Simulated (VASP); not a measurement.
# Which magnetic order does Co2CuS4 (Carrollite) take?, part 2 of 3

Wanted: the lowest of several collinear orders of Co2CuS4 (Carrollite). The start is a cell from a database of measured crystal structures.

VASP 6.6.1, plane waves and PAW; the level of theory is named at each step.

Still holding for the runs below: The k-mesh is coarse for a metal.

So far: Set-up; Magnetic order, start order ferro.

## (2) Magnetic order, start order ferro (continued)

Level of this step: PBE, DFT+U (Co d 3.5 eV, Cu d 6 eV), spin-polarised, from parallel moments; plane waves and PAW (Co, Cu, S) (VASP).

Force by atom:

| atom | x (eV/Å) | y (eV/Å) | z (eV/Å) | size |
| --- | --- | --- | --- | --- |
| Co1 | 0.00 | 0.00 | 0.00 | 0.00 |
| Co2 | 0.00 | 0.00 | 0.00 | 0.00 |
| Co3 | 0.00 | 0.00 | 0.00 | 0.00 |
| Co4 | 0.00 | 0.00 | 0.00 | 0.00 |
| Cu5 | 0.00 | 0.00 | 0.00 | 0.00 |
| Cu6 | 0.00 | 0.00 | 0.00 | 0.00 |
| S7 | 0.94 | 0.94 | 0.94 | 1.63 |
| S8 | -0.94 | 0.94 | 0.94 | 1.63 |
| S9 | -0.94 | -0.94 | 0.94 | 1.63 |
| S10 | 0.94 | -0.94 | 0.94 | 1.63 |
| S11 | 0.94 | -0.94 | -0.94 | 1.63 |
| S12 | -0.94 | -0.94 | -0.94 | 1.63 |
| S13 | -0.94 | 0.94 | -0.94 | 1.63 |
| S14 | 0.94 | 0.94 | -0.94 | 1.63 |

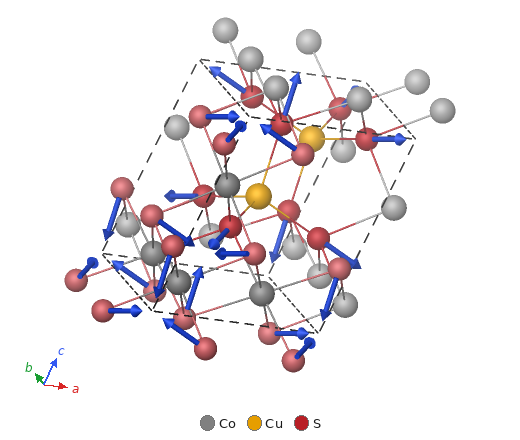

Force as arrows, the longest 1.63 eV/Å. Some periodic images of atoms are drawn too.

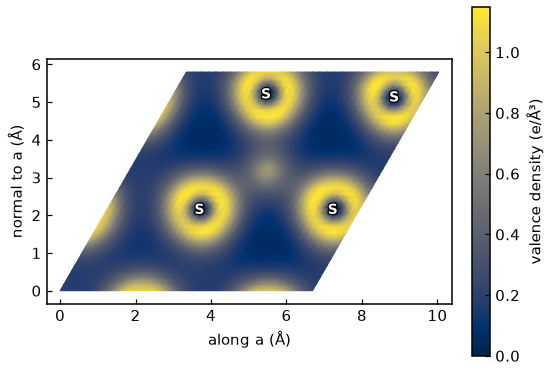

Valence density in the ac plane at fractional y = 0.354, with atoms of S within 0.2 Å of it. It is the smooth field of the valence electrons, not physical close to the nuclei.

The largest moment at the end is 0.00 μB, and the moments of the cell sum to 0.00 μB.

## (3) Magnetic order, start order antiferro

This step: PBE, DFT+U (Co d 3.5 eV, Cu d 6 eV), spin-polarised, from moments of both signs; plane waves and PAW (Co, Cu, S) (VASP 6.6.1).

The input, INCAR:

```
SYSTEM = Co2CuS4
PREC = Normal
ENCUT = 360
EDIFF = 1E-06
NELM = 150
ISMEAR = -1
SIGMA = 0.1
LREAL = .FALSE.
ALGO = Normal
GGA = PE
NBANDS = 75
ISPIN = 2
MAGMOM = 3 3 -3 -3 1 -1 0 0 0 0 0 0 0 0
LDAU = .TRUE.
LDAUTYPE = 2
LDAUL = 2 2 -1
LDAUU = 3.5 6 0
LDAUJ = 0 0 0
LDAUPRINT = 1
LASPH = .TRUE.
LMAXMIX = 4
LORBIT = 11
LWAVE = .FALSE.
LCHARG = .TRUE.
KPAR = 4
AMIX = 0.2
BMIX = 1E-04
AMIX_MAG = 0.8
BMIX_MAG = 1E-04
```

The input, POSCAR:

```
Co2CuS4
1.0
    0.0000000000      4.7320000000      4.7320000000
    4.7320000000      0.0000000000      4.7320000000
    4.7320000000      4.7320000000      0.0000000000
Co Cu S
4 2 8
Direct
    0.1250000000      0.1250000000      0.1250000000
    0.6250000000      0.1250000000      0.1250000000
    0.1250000000      0.1250000000      0.6250000000
    0.1250000000      0.6250000000      0.1250000000
    0.7500000000      0.7500000000      0.7500000000
    0.5000000000      0.5000000000      0.5000000000
    0.8820000000      0.8820000000      0.8820000000
    0.8960000000      0.3680000000      0.3680000000
    0.8820000000      0.8820000000      0.3540000000
    0.3680000000      0.8960000000      0.3680000000
    0.3540000000      0.8820000000      0.8820000000
    0.3680000000      0.3680000000      0.3680000000
    0.8820000000      0.3540000000      0.8820000000
    0.3680000000      0.3680000000      0.8960000000
```

The input, KPOINTS:

```
Automatic mesh
0
Gamma
4 4 4
0 0 0
```

Potentials, in the order of the species: Co, Cu and S (PBE family, release 64).

On the command line:

```console
mpirun -np 4 vasp_std
```

Output:

```text
[... set-up lines as in an earlier step ...]
 entering main loop
       N       E                     dE             d eps       ncg     rms          rms(c)
DAV:   1     0.904214026360E+03    0.90421E+03   -0.34796E+04  3900   0.125E+03
DAV:   2     0.882485378337E+02   -0.81597E+03   -0.76792E+03  3924   0.340E+02
DAV:   3    -0.536417883890E+02   -0.14189E+03   -0.12940E+03  4269   0.153E+02
DAV:   4    -0.665346641040E+02   -0.12893E+02   -0.12634E+02  5128   0.488E+01
DAV:   5    -0.672161290428E+02   -0.68146E+00   -0.68013E+00  5944   0.124E+01    0.472E+01
DAV:   6    -0.643132310906E+02    0.29029E+01   -0.64411E+01  5664   0.136E+02    0.566E+01
DAV:   7    -0.555622182306E+02    0.87510E+01   -0.31490E+01  5610   0.122E+02    0.209E+01
DAV:   8    -0.565348922165E+02   -0.97267E+00   -0.65521E+00  6456   0.363E+01    0.163E+01
DAV:   9    -0.573434230682E+02   -0.80853E+00   -0.30018E+00  6602   0.259E+01    0.796E+00
DAV:  10    -0.579308856042E+02   -0.58746E+00   -0.33876E+00  6912   0.256E+01    0.469E+00
DAV:  11    -0.582429350784E+02   -0.31205E+00   -0.60158E-01  6489   0.908E+00    0.408E+00
DAV:  12    -0.585039874272E+02   -0.26105E+00   -0.27206E-01  6424   0.319E+00    0.382E+00
DAV:  13    -0.588360090425E+02   -0.33202E+00   -0.32707E-01  7195   0.514E+00    0.305E+00
DAV:  14    -0.592839066421E+02   -0.44790E+00   -0.12414E+00  7041   0.136E+01    0.201E+00
DAV:  15    -0.593333726602E+02   -0.49466E-01   -0.33441E-01  5060   0.467E+00    0.104E+00
DAV:  16    -0.593423829507E+02   -0.90103E-02   -0.25924E-02  7192   0.197E+00    0.680E-01
DAV:  17    -0.593614458453E+02   -0.19063E-01   -0.31236E-02  6800   0.174E+00    0.462E-01
DAV:  18    -0.593668512337E+02   -0.54054E-02   -0.16601E-02  6928   0.128E+00    0.322E-01
DAV:  19    -0.593683022147E+02   -0.14510E-02   -0.40099E-03  5888   0.698E-01    0.203E-01
DAV:  20    -0.593687508095E+02   -0.44859E-03   -0.12057E-03  6293   0.294E-01    0.117E-01
DAV:  21    -0.593690238098E+02   -0.27300E-03   -0.56581E-04  6280   0.226E-01    0.705E-02
DAV:  22    -0.593691265601E+02   -0.10275E-03   -0.52477E-04  6873   0.237E-01    0.463E-02
DAV:  23    -0.593691884717E+02   -0.61912E-04   -0.27786E-04  4496   0.137E-01    0.226E-02
DAV:  24    -0.593691914012E+02   -0.29295E-05   -0.25904E-05  4359   0.345E-02    0.185E-02
DAV:  25    -0.593692011745E+02   -0.97733E-05   -0.12892E-05  5410   0.469E-02    0.130E-02
DAV:  26    -0.593692034441E+02   -0.22696E-05   -0.61713E-06  5134   0.196E-02    0.115E-02
DAV:  27    -0.593692044352E+02   -0.99107E-06   -0.15157E-06  2560   0.157E-02
   1 F= -.59369204E+02 E0= -.59277590E+02  d E =-.183229E+00  mag=     0.0000
```

Run time: 2.1 min. Hardware: 4 MPI ranks of Intel Xeon Platinum 8259CL at 2.50GHz (Skylake/Cascade Lake), shared host; peak memory 1.3 GiB.

Parts of OUTCAR (step 3):

```text
 Found     13 irreducible k-points:

   k-points           NKPTS =     13   k-points in BZ     NKDIM =     13   number of bands    NBANDS=     75

   NELECT =     106.0000    total number of electrons

atom =   1  type =  1  l = 2

 onsite density matrix

spin component  1

  0.9229 -0.0002 -0.0140 -0.0002  0.0000
 -0.0002  0.9228  0.0070 -0.0002 -0.0121
 -0.0140  0.0070  0.4734  0.0070 -0.0000
 -0.0002 -0.0002  0.0070  0.9229  0.0121
  0.0000 -0.0121 -0.0000  0.0121  0.4734

spin component  2

  0.9227 -0.0002 -0.0139 -0.0002  0.0002
 -0.0002  0.9228  0.0070 -0.0002 -0.0120
 -0.0139  0.0070  0.4729  0.0068  0.0000
 -0.0002 -0.0002  0.0068  0.9227  0.0121
  0.0002 -0.0120  0.0000  0.0121  0.4729

 occupancies and eigenvectors

  o =  0.4722  v =  0.0000  0.0000  0.0000  0.0000  0.0000 -0.0158  0.0308 -0.4996 -0.0158  0.8654      0.0000  0.0000  0.0000  0.0000  0.0000  0.0000  0.0000  0.0000  0.0000  0.0000
  o =  0.4722  v =  0.0000  0.0000  0.0000  0.0000  0.0000  0.0265 -0.0000  0.8654 -0.0265  0.4996      0.0000  0.0000  0.0000  0.0000  0.0000  0.0000  0.0000  0.0000  0.0000  0.0000
  o =  0.4728  v =  0.0268 -0.0000  0.8654 -0.0268  0.4996  0.0000  0.0000  0.0000  0.0000  0.0000      0.0000  0.0000  0.0000  0.0000  0.0000  0.0000  0.0000  0.0000  0.0000  0.0000
  o =  0.4728  v = -0.0156  0.0310 -0.4996 -0.0156  0.8654  0.0000  0.0000  0.0000  0.0000  0.0000      0.0000  0.0000  0.0000  0.0000  0.0000  0.0000  0.0000  0.0000  0.0000  0.0000
  o =  0.9223  v =  0.0000  0.0000  0.0000  0.0000  0.0000 -0.5821 -0.5678  0.0004 -0.5821 -0.0007      0.0000  0.0000  0.0000  0.0000  0.0000  0.0000  0.0000  0.0000  0.0000  0.0000
  o =  0.9224  v = -0.5733 -0.5854 -0.0001 -0.5733  0.0003  0.0000  0.0000  0.0000  0.0000  0.0000      0.0000  0.0000  0.0000  0.0000  0.0000  0.0000  0.0000  0.0000  0.0000  0.0000
  o =  0.9236  v =  0.0000  0.0000  0.0000  0.0000  0.0000 -0.7066 -0.0000  0.0325  0.7066  0.0187      0.0000  0.0000  0.0000  0.0000  0.0000  0.0000  0.0000  0.0000  0.0000  0.0000
  o =  0.9237  v =  0.0000  0.0000  0.0000  0.0000  0.0000 -0.4012  0.8226  0.0190 -0.4012 -0.0329      0.0000  0.0000  0.0000  0.0000  0.0000  0.0000  0.0000  0.0000  0.0000  0.0000
  o =  0.9237  v = -0.4136  0.8102  0.0190 -0.4136 -0.0330  0.0000  0.0000  0.0000  0.0000  0.0000      0.0000  0.0000  0.0000  0.0000  0.0000  0.0000  0.0000  0.0000  0.0000  0.0000
  o =  0.9238  v =  0.7066 -0.0000 -0.0329 -0.7066 -0.0190  0.0000  0.0000  0.0000  0.0000  0.0000      0.0000  0.0000  0.0000  0.0000  0.0000  0.0000  0.0000  0.0000  0.0000  0.0000

atom =   2  type =  1  l = 2

 onsite density matrix

spin component  1

  0.9229  0.0002  0.0140 -0.0002 -0.0000
  0.0002  0.9228  0.0070  0.0002 -0.0121
  0.0140  0.0070  0.4734 -0.0070 -0.0000
 -0.0002  0.0002 -0.0070  0.9229 -0.0121
 -0.0000 -0.0121 -0.0000 -0.0121  0.4734

spin component  2

  0.9227  0.0002  0.0139 -0.0002 -0.0002
  0.0002  0.9228  0.0070  0.0002 -0.0120
  0.0139  0.0070  0.4729 -0.0068  0.0000
 -0.0002  0.0002 -0.0068  0.9227 -0.0121
 -0.0002 -0.0120  0.0000 -0.0121  0.4729

 occupancies and eigenvectors

  o =  0.4722  v =  0.0000  0.0000  0.0000  0.0000  0.0000 -0.0158 -0.0308  0.4996 -0.0158 -0.8654      0.0000  0.0000  0.0000  0.0000  0.0000  0.0000  0.0000  0.0000  0.0000  0.0000
  o =  0.4722  v =  0.0000  0.0000  0.0000  0.0000  0.0000  0.0265 -0.0000 -0.8654 -0.0265 -0.4996      0.0000  0.0000  0.0000  0.0000  0.0000  0.0000  0.0000  0.0000  0.0000  0.0000
  o =  0.4728  v =  0.0268  0.0000 -0.8654 -0.0268 -0.4996  0.0000  0.0000  0.0000  0.0000  0.0000      0.0000  0.0000  0.0000  0.0000  0.0000  0.0000  0.0000  0.0000  0.0000  0.0000
  o =  0.4728  v = -0.0156 -0.0310  0.4996 -0.0156 -0.8654  0.0000  0.0000  0.0000  0.0000  0.0000      0.0000  0.0000  0.0000  0.0000  0.0000  0.0000  0.0000  0.0000  0.0000  0.0000
  o =  0.9223  v =  0.0000  0.0000  0.0000  0.0000  0.0000 -0.5821  0.5678 -0.0004 -0.5821  0.0007      0.0000  0.0000  0.0000  0.0000  0.0000  0.0000  0.0000  0.0000  0.0000  0.0000
  o =  0.9224  v = -0.5733  0.5854  0.0001 -0.5733 -0.0003  0.0000  0.0000  0.0000  0.0000  0.0000      0.0000  0.0000  0.0000  0.0000  0.0000  0.0000  0.0000  0.0000  0.0000  0.0000
  o =  0.9236  v =  0.0000  0.0000  0.0000  0.0000  0.0000 -0.7066 -0.0000 -0.0325  0.7066 -0.0187      0.0000  0.0000  0.0000  0.0000  0.0000  0.0000  0.0000  0.0000  0.0000  0.0000
  o =  0.9237  v =  0.0000  0.0000  0.0000  0.0000  0.0000  0.4012  0.8226  0.0190  0.4012 -0.0329      0.0000  0.0000  0.0000  0.0000  0.0000  0.0000  0.0000  0.0000  0.0000  0.0000
  o =  0.9237  v =  0.4136  0.8102  0.0190  0.4136 -0.0330  0.0000  0.0000  0.0000  0.0000  0.0000      0.0000  0.0000  0.0000  0.0000  0.0000  0.0000  0.0000  0.0000  0.0000  0.0000
  o =  0.9238  v =  0.7066 -0.0000  0.0329 -0.7066  0.0190  0.0000  0.0000  0.0000  0.0000  0.0000      0.0000  0.0000  0.0000  0.0000  0.0000  0.0000  0.0000  0.0000  0.0000  0.0000

atom =   3  type =  1  l = 2

 onsite density matrix

spin component  1

  0.9227  0.0002 -0.0139  0.0002  0.0002
  0.0002  0.9228 -0.0070 -0.0002  0.0120
 -0.0139 -0.0070  0.4729 -0.0068  0.0000
  0.0002 -0.0002 -0.0068  0.9227 -0.0121
  0.0002  0.0120  0.0000 -0.0121  0.4729

spin component  2

  0.9229  0.0002 -0.0140  0.0002  0.0000
  0.0002  0.9228 -0.0070 -0.0002  0.0121
 -0.0140 -0.0070  0.4734 -0.0070 -0.0000
[...]
o =  0.9362  v =  0.7071  0.0000  0.0000  0.7071 -0.0000  0.0000  0.0000  0.0000  0.0000  0.0000      0.0000  0.0000  0.0000  0.0000  0.0000  0.0000  0.0000  0.0000  0.0000  0.0000
  o =  0.9460  v =  0.0000  0.0000 -0.8660 -0.0000 -0.5000  0.0000  0.0000  0.0000  0.0000  0.0000      0.0000  0.0000  0.0000  0.0000  0.0000  0.0000  0.0000  0.0000  0.0000  0.0000
  o =  0.9460  v =  0.0000  0.0000  0.0000  0.0000  0.0000  0.0000  0.0000 -0.8660  0.0000 -0.5000      0.0000  0.0000  0.0000  0.0000  0.0000  0.0000  0.0000  0.0000  0.0000  0.0000
  o =  0.9460  v = -0.0000 -0.0010  0.5000 -0.0000 -0.8660  0.0000  0.0000  0.0000  0.0000  0.0000      0.0000  0.0000  0.0000  0.0000  0.0000  0.0000  0.0000  0.0000  0.0000  0.0000
  o =  0.9460  v =  0.0000  0.0000  0.0000  0.0000  0.0000  0.0000 -0.0010 -0.5000  0.0000  0.8660      0.0000  0.0000  0.0000  0.0000  0.0000  0.0000  0.0000  0.0000  0.0000  0.0000

 E-fermi :   6.3748

 spin component 1
 k-point     1 :       0.0000    0.0000    0.0000
  band No.  band energies     occupation
    ...
     47       4.8601      1.00000
     48       4.8602      1.00000
     49       5.0267      1.00000
     50       5.0270      1.00000
     51       5.0271      1.00000
     52       6.9512      0.00313
     53       6.9512      0.00313
     54       6.9512      0.00313
     55       8.7242      0.00000
     56       8.7247      0.00000
    ...

 k-point     2 :       0.2500    0.0000    0.0000
  band No.  band energies     occupation
    ...
     48       4.9882      1.00000
     49       5.0968      1.00000
     50       5.2187      0.99999
     51       5.2189      0.99999
     52       6.1908      0.86297
     53       6.7766      0.01767
     54       6.7767      0.01767
     55       8.2906      0.00000
     56       8.2909      0.00000
     57       8.2988      0.00000
    ...

 k-point     3 :       0.5000    0.0000    0.0000
  band No.  band energies     occupation
    ...
     50       5.5793      0.99965
     51       5.8165      0.99625
     52       5.8168      0.99624
     53       6.2416      0.79119
     54       6.2417      0.79106
     55       7.8550      0.00000
     56       8.0173      0.00000
     57       8.0178      0.00000
     58       8.1392      0.00000
     59       8.2442      0.00000
    ...

 k-point     4 :       0.2500    0.2500    0.0000
  band No.  band energies     occupation
    ...
     48       5.0799      1.00000
     49       5.2609      0.99999
     50       5.2610      0.99999
     51       5.4006      0.99994
     52       5.9663      0.98346
     53       6.7154      0.03212
     54       6.7154      0.03211
     55       7.9988      0.00000
     56       7.9989      0.00000
     57       8.0062      0.00000
    ...

  Total       -1.1903214     -1.1914288     -1.1914288      0.0000000     -0.0000000      0.0000000
  in kB       -8.9993392     -9.0077116     -9.0077116      0.0000000     -0.0000000      0.0000000
  external PRESSURE =      -9.0049208 kB  Pullay stress =       0.0000000 kB

 POSITION                                       TOTAL-FORCE (eV/Angst)
 -----------------------------------------------------------------------------------
      1.18300      1.18300      1.18300        -0.000002     -0.000002     -0.000002
      1.18300      3.54900      3.54900        -0.000002      0.000002      0.000002
      3.54900      3.54900      1.18300        -0.000002     -0.000002      0.000002
      3.54900      1.18300      3.54900        -0.000002      0.000002     -0.000002
      7.09800      7.09800      7.09800         0.000001     -0.000000      0.000000
      4.73200      4.73200      4.73200         0.000001     -0.000000      0.000000
      8.34725      8.34725      8.34725         0.940124      0.940098      0.940098
      3.48275      5.98125      5.98125        -0.940123      0.940097      0.940097
      5.84875      5.84875      8.34725        -0.940123     -0.940097      0.940097
      5.98125      3.48275      5.98125         0.940124     -0.940098      0.940098
      8.34725      5.84875      5.84875         0.940124     -0.940098     -0.940098
      3.48275      3.48275      3.48275        -0.940123     -0.940097     -0.940097
      5.84875      8.34725      5.84875        -0.940123      0.940097     -0.940097
      5.98125      5.98125      3.48275         0.940124      0.940098     -0.940098
 -----------------------------------------------------------------------------------
    total drift:                               -0.000008     -0.000000     -0.000000

  FREE ENERGIE OF THE ION-ELECTRON SYSTEM (eV)
  ---------------------------------------------------
  free  energy   TOTEN  =       -59.3692044352 eV

  energy  without entropy=      -59.1859756865  energy(sigma->0) =      -59.27759006

 total charge
# of ion       s       p       d       tot
------------------------------------------
    1        0.409   0.527   7.398   8.334
    2        0.409   0.527   7.398   8.334
    3        0.409   0.527   7.398   8.334
    4        0.409   0.527   7.398   8.334
    5        0.443   0.514   9.376  10.333
    6        0.443   0.514   9.376  10.333
    7        1.341   2.337   0.000   3.677
    8        1.341   2.337   0.000   3.677
    9        1.341   2.337   0.000   3.677
   10        1.341   2.337   0.000   3.677
   11        1.341   2.337   0.000   3.677
   12        1.341   2.337   0.000   3.677
   13        1.341   2.337   0.000   3.677
   14        1.341   2.337   0.000   3.677
--------------------------------------------------
tot         13.249  21.829  48.345  83.423

 magnetization (x)
# of ion       s       p       d       tot
------------------------------------------
    1        0.000   0.000   0.001   0.001
    2        0.000   0.000   0.001   0.001
    3       -0.000  -0.000  -0.001  -0.001
    4       -0.000  -0.000  -0.001  -0.001
    5        0.000   0.000  -0.000  -0.000
    6       -0.000  -0.000   0.000   0.000
    7        0.000   0.000   0.000   0.000
    8        0.000   0.000   0.000   0.000
    9       -0.000  -0.000   0.000  -0.000
   10       -0.000  -0.000   0.000  -0.000
   11        0.000   0.000   0.000   0.000
   12        0.000   0.000   0.000   0.000
   13       -0.000  -0.000   0.000  -0.000
   14       -0.000  -0.000   0.000  -0.000
--------------------------------------------------
tot          0.000   0.000   0.000   0.000

[... 7 parts as in an earlier step ...]

[... 8 further parts left out ...]
```

Numbers from this step:

```yaml
electronic_cycles: 27
```

Force by atom:

(Unchanged from step 2.)

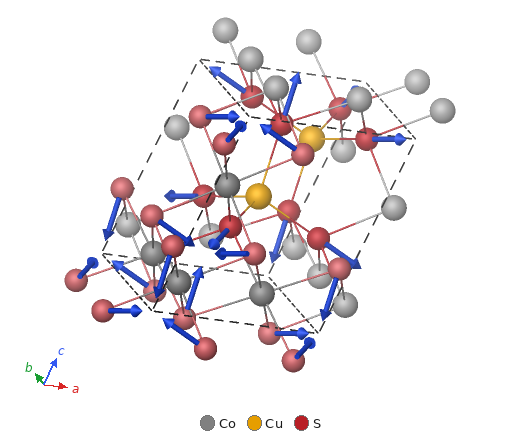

Force as arrows, the longest 1.63 eV/Å. Some periodic images of atoms are drawn too.

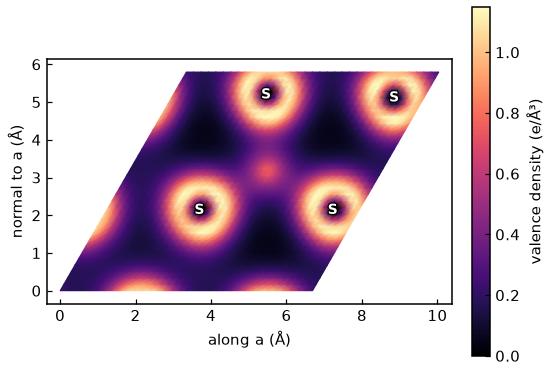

Valence density in the ac plane at fractional y = 0.354, with atoms of S within 0.2 Å of it. It is the smooth field of the valence electrons, not physical close to the nuclei.

The largest moment at the end is 0.00 μB, and the moments of the cell sum to 0.00 μB.

(Continued in part 3 of 3.)

[Lines on the potential files, build, host, timing and source positions are cut from VASP's logs without a mark.]

[Logs are printed without paths, hosts, clocks, repeated set-up lines and the standing remarks that a program may print on its own settings, such as how far it seeks lower states.]

[Hosts, paths, dates, database ids (printed as entryN), source tags and the programs' standing remarks are cut or masked in the printed files.]

[Runs that stopped without an error message from VASP are left out.]

[In band tables of VASP the shares of atoms and orbitals are scaled to a sum of 1 inside the atoms' spheres.]
